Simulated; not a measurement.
# A wrong correction and its price: Cl_i in Li₂ZnCl₄

A Cl interstitial, placed in a void with 4 neighbours (Cl_i) in Li₂ZnCl₄ (Fd3̄m), in a supercell of 56 atoms. The total energies were computed with PBEsol. The same total energies are turned into formation energies twice: with the image charges screened by the host's static dielectric constant, and with no image correction.

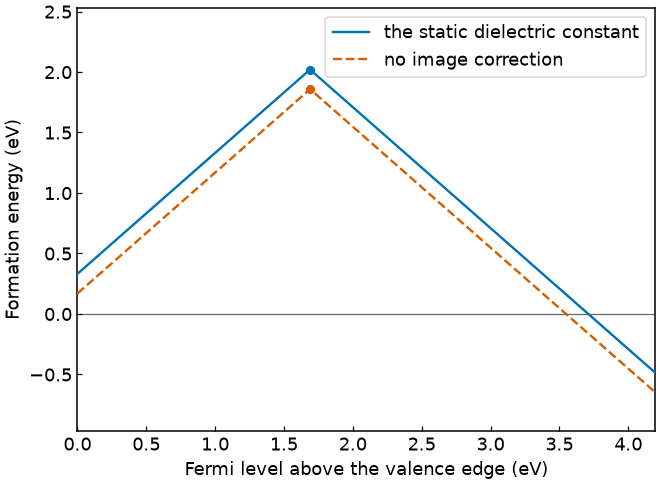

| charge state | static dielectric constant (eV) | no image correction (eV) | difference (eV) |
| --- | --- | --- | --- |
| +1 | 0.33 | 0.17 | −0.16 |
| 0 | 2.08 | 2.08 | 0.00 |
| −1 | 3.71 | 3.55 | −0.16 |

A very large dielectric constant was given, which removes the image correction; the state +1 shifts down by 0.16 eV, while the neutral one stays. ε(+1/−1) moves from 1.69 to 1.69 eV above the valence edge. Energies are for the Fermi level at the valence edge, with pure elements as references.

Measured cost of this study's runs, whether or not they are used above, all on 4 threads of Intel Xeon 6975P-C (Granite Rapids), shared host:

| run | level | formula | atoms | charge | k-mesh | cutoff | runs | wall time |
| --- | --- | --- | --- | --- | --- | --- | --- | --- |
| relaxation of atoms | PBEsol | Li16Zn8Cl33 | 57 | -1 | 1×1×1 | 420 eV | 1 | 70 s |
| relaxation of atoms | PBEsol, spin-polarised | Li16Zn8Cl33 | 57 | 0 | 1×1×1 | 420 eV | 1 | 2.6 min |
| relaxation of atoms | PBEsol | Li16Zn8Cl33 | 57 | +1 | 1×1×1 | 420 eV | 1 | 78 s |
| relaxation of atoms | PBEsol, spin-polarised | Li16Zn8Cl33 | 57 | +1 | 1×1×1 | 420 eV | 1 | 1.8 min |
| relaxation of atoms | PBEsol | Li2ZnCl4 | 56 | 0 | 1×1×1 | 420 eV | 1 | 8.2 s |
| SCF and bands | PBEsol | Li2ZnCl4 | 14 | 0 | 5×5×5 | 420 eV | 2 | 8.1 s each |
| SCF, from a saved state | PBEsol | Li16Zn8Cl33 | 57 | -1 | 2×2×2 | 420 eV | 1 | 35 s |
| SCF, from a saved state | PBEsol, spin-polarised | Li16Zn8Cl33 | 57 | 0 | 2×2×2 | 420 eV | 3 | 70 to 74 s each |
| SCF and fields at the nuclei, from a saved state | PBEsol, spin-polarised | Li16Zn8Cl33 | 57 | 0 | 2×2×2 | 420 eV | 1 | 69 s |
| SCF, from a saved state | PBEsol | Li16Zn8Cl33 | 57 | +1 | 2×2×2 | 420 eV | 1 | 37 s |
| SCF and fields at the nuclei, from a saved state | PBEsol, spin-polarised | Li16Zn8Cl33 | 57 | +1 | 2×2×2 | 420 eV | 1 | 74 s |
| SCF | PBEsol | Li2ZnCl4 | 56 | 0 | 2×2×2 | 420 eV | 1 | 6.4 s |
| place-levels (post-processing) | PBEsol | Li16Zn8Cl33 | 57 | 0 | – | – | 1 | 0.41 s |
| place-levels (post-processing) (altered settings) | PBEsol | Li16Zn8Cl33 | 57 | 0 | – | – | 1 | 0.47 s |

Each time is that of one step. Some steps read the files of earlier runs, which need not all be listed here.
